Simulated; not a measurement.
**C₂H₄BNO: reading failed and doubtful runs**

3 inputs were typed for C₂H₄BNO. Each is run as it stands; the log then has to tell whether the result can be used.

Method: the settings change from run to run; program: unnamed code, Gaussian basis.

## Step 1: The geometry

The geometry comes from an earlier relaxation with PBE0-D4/def2-TZVP; it is a stationary point, not always the lowest conformer.

9 atoms, charge 0, spin multiplicity 1.

Atoms are counted from 1 here; the program's logs count them from 0.

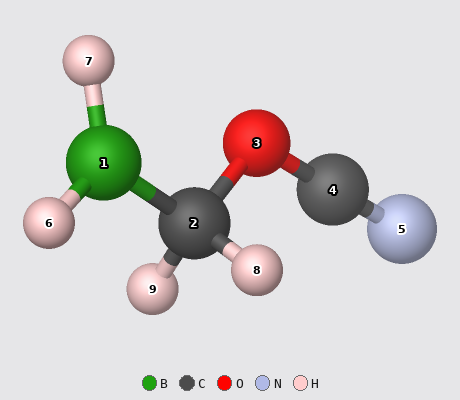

The geometry (boron green, carbon dark grey, oxygen red, nitrogen light blue, hydrogen pink); atoms are numbered from 1 in the order of the file.

## Step 2: Try 1

Input file in.yaml:

```yaml
crystal:
  periodic: [false, false, false]
  atoms:
    - {symbol: B, position_ang: [0.423235, 1.017682, 1.186606]}
    - {symbol: C, position_ang: [-0.229876, 0.236641, 0.022119]}
    - {symbol: O, position_ang: [0.545130, -0.926099, -0.380788]}
    - {symbol: C, position_ang: [0.042074, -1.604673, -1.343609]}
    - {symbol: N, position_ang: [-0.387910, -2.235745, -2.210210]}
    - {symbol: H, position_ang: [-0.155195, 1.987225, 1.574017]}
    - {symbol: H, position_ang: [1.452621, 0.674543, 1.677599]}
    - {symbol: H, position_ang: [-1.239923, -0.090423, 0.305124]}
    - {symbol: H, position_ang: [-0.361655, 0.894549, -0.847960]}
basis:
  gaussian: {orbitals: 6-31G, final_grid: {core_spheres: 5, valence_spheres: 4, degree: 11}}
total_charge: -2
hamiltonian: {xc: {name: B97}, pseudopotentials: {relativity: scalar}}
accuracy: high
scf: {lower_state_search: off}
```

On the command line:

```bash
$ dft run in.yaml --threads 2 --pin off --events-out ev --progress --plain --max-ram 4352MiB
```

The log of the run:

```text
Functional definition: B97
  name "B97"
  cite "Becke, J. Chem. Phys. 107, 8554 (1997) doi:10.1063/1.475007"
  parameter cx = 0.1943
  parameter cx0 = 0.8094
  parameter cx1 = 0.5073
  parameter cx2 = 0.7481
  parameter css0 = 0.1737
  parameter css1 = 2.3487
  parameter css2 = -2.4868
  parameter cos0 = 0.9454
  parameter cos1 = 0.7471
  parameter cos2 = -4.5961
  exchange = spin_sum(e_x_unif_s*poly(b97_u_x, cx0, cx1, cx2)) + cx*exact_x
  correlation = spin_sum(e_c_pw_same_spin*poly(b97_u_same, css0, css1, css2))
      + integral(e_c_pw_opposite_spin*poly(b97_u_opposite, cos0, cos1, cos2))
these checks for a lower state are left out or cut short: stability, starts, cluster_reference, orbital_swaps, neighbouring_geometries, increment
1366 factors; integrals over basis functions are off by at most 3.3e-9 eV
mean field evaluation 1: about -6324.9495 eV, gradient 7.6e1 eV
mean field evaluation 2: about -6222.3102 eV, gradient 2.2e2 eV
mean field evaluation 4: about -6321.3525 eV, gradient 5.7e1 eV
mean field evaluation 8: about -6340.1975 eV, gradient 1.2e0 eV
mean field evaluation 16: about -6340.3966 eV, gradient 5.1e-3 eV
mean field evaluation 32: about -6340.3966 eV, gradient 8.8e-6 eV
mean field -6340.39664030 eV, -233.0052788559 hartree, gradient 6.7e-8 eV, S^2 0.000000; 0 other end points of the search recorded, 0 dependent functions left out
reference -6340.39664123 eV, -233.0052788899 hartree; 19, 19 occupied and 34, 34 virtual orbitals, 1366 factors
Total energy: -6340.39664123 eV, -233.0052788899 hartree
Relativity: scalar
Checks for a lower state left out: stability, starts, cluster_reference, orbital_swaps, neighbouring_geometries, increment
```

Run time: 0.8 s. Hardware: 2 threads of Arm Neoverse V2, shared host.

**Diagnosis.** The run converged, but a converged run isn't a right one. The charge is far from anything that the molecule holds. It asks for charge -2; the species has 0. Its energy belongs to another ion. To mend it, type the charge that the molecule really has.

## Step 3: Try 2

Input file in.yaml:

```yaml
crystal:
  periodic: [false, false, false]
  atoms:
    - {symbol: B, position_ang: [0.785507, 2.130447, 2.908452]}
    - {symbol: C, position_ang: [-0.535403, 0.388537, 0.089155]}
    - {symbol: O, position_ang: [1.269786, -2.053000, -0.644200]}
    - {symbol: C, position_ang: [0.240501, -3.524853, -2.988551]}
    - {symbol: N, position_ang: [-1.093361, -5.003949, -4.779803]}
    - {symbol: H, position_ang: [-0.475612, 4.349629, 3.349961]}
    - {symbol: H, position_ang: [3.120185, 1.707504, 3.833655]}
    - {symbol: H, position_ang: [-2.641458, 0.097073, 0.743907]}
    - {symbol: H, position_ang: [-0.970656, 1.658968, -1.978720]}
basis:
  gaussian: {orbitals: STO-3G, final_grid: {core_spheres: 5, valence_spheres: 4, degree: 11}, point_charges: [{charge: 1.00, position_ang: [4.954, 0.082, 0.970]}]}
hamiltonian: {xc: {name: r2SCAN50}}
```

The command is unchanged.

The log of the run, cut to the lines that bear on the results:

```text
Functional definition: r2SCAN50
  name "r2SCAN50"
  cite "Bursch, Neugebauer, Ehlert & Grimme, J. Chem. Phys. 156, 134105 (2022) doi:10.1063/5.0086040"
  cite "Furness, Kaplan, Ning, Perdew & Sun, J. Phys. Chem. Lett. 11, 8208 (2020) doi:10.1021/acs.jpclett.0c02405"
  cite "Furness, Kaplan, Ning, Perdew & Sun, J. Phys. Chem. Lett. 11, 9248 (2020) doi:10.1021/acs.jpclett.0c03077"
  parent r2scan
[...]
359 factors; integrals over basis functions are off by at most 7.4e-5 eV
[...]
mean field -6204.18267011 eV, -227.9995077804 hartree, gradient 1.4e-6 eV, S^2 0.000000; 12 other end points of the search recorded, 0 dependent functions left out
reference -6204.18268323 eV, -227.9995082627 hartree; 18, 18 occupied and 11, 11 virtual orbitals, 359 factors
Total energy: -6204.18268323 eV, -227.9995082627 hartree
```

It took 4.1 s on 2 threads of Arm Neoverse V2, shared host.

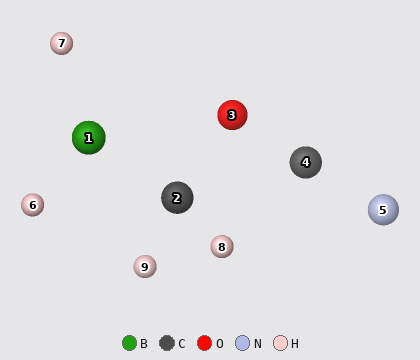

The geometry of this input.

Diagnosis: It ended without an error, which proves nothing about the input. The geometry is stretched to more than twice its size. The shortest distance is 2.22 Å (C2–H8), against 1.10 Å in the relaxed molecule. Its coordinates are also moved off the relaxed structure. Its energy is no property of the relaxed molecule. Fix: use the relaxed coordinates, and remove the point charge.

## Step 4: Try 3

Input file in.yaml:

```yaml
crystal:
  periodic: [true, true, true]
  atoms:
    - {symbol: B, position_ang: [0.486275, 0.975678, 1.183961]}
    - {symbol: C, position_ang: [-0.076826, 0.263507, -0.054257]}
    - {symbol: O, position_ang: [0.485852, -0.809010, -0.393606]}
    - {symbol: C, position_ang: [0.091174, -1.461673, -1.310904]}
    - {symbol: N, position_ang: [-0.365902, -2.189350, -2.289270]}
    - {symbol: H, position_ang: [-0.154188, 1.870970, 1.570124]}
    - {symbol: H, position_ang: [1.525153, 0.738283, 1.867626]}
    - {symbol: H, position_ang: [-1.273355, -0.049054, 0.199400]}
    - {symbol: H, position_ang: [-0.376748, 0.857436, -0.838870]}
basis:
  gaussian: {orbitals: def2-SVPD, final_grid: {core_spheres: 5, valence_spheres: 4, degree: 11}, point_charges: [{charge: 1.00, position_ang: [6.454, 0.503, 0.605]}]}
hamiltonian: {xc: {name: SPW92}}
output: {forces: true}
```

Launched as before.

The log of the run:

```text
Error: YAML parse error: error: line 2 column 3: crystal: missing field `lattice` (a structure is typed as `lattice` and `atoms`, a molecule's as `atoms` in Å alone, or read from a run's directory, `checkpoint`)
 --> <input>:2:3
  |
1 | crystal:
2 |   periodic: [true, true, true]
  |   ^ crystal: missing field `lattice` (a structure is typed as `lattice` and `atoms`, a molecule's as `atoms` in Å alone, or read from a run's directory, `checkpoint`)
3 |   atoms:
4 |     - {symbol: B, position_ang: [0.486275, 0.975678, 1.183961]}
  |
```

It took 0.05 s on 2 threads of Arm Neoverse V2, shared host.

**Diagnosis.** Refused before any calculation. The molecule is marked periodic without a cell. Its coordinates are also moved off the relaxed structure. Fix: set periodic to false, or give a lattice, and remove the point charge.

## Step 5: Summary

```
try            level      ended                                                    cause    time
  1        B97/6-31G  converged  the charge is far from anything that the molecule holds   0.8 s
  2  r2SCAN50/STO-3G  converged    the geometry is stretched to more than twice its size   4.1 s
  3  SPW92/def2-SVPD    refused           the molecule is marked periodic without a cell  0.05 s
```

**Reading.** 2 converged, 1 refused. A refusal costs next to no computing time. The dangerous case is the input that converges on a wrong geometry, charge, spin, basis or grid: often only a look at the input shows it.
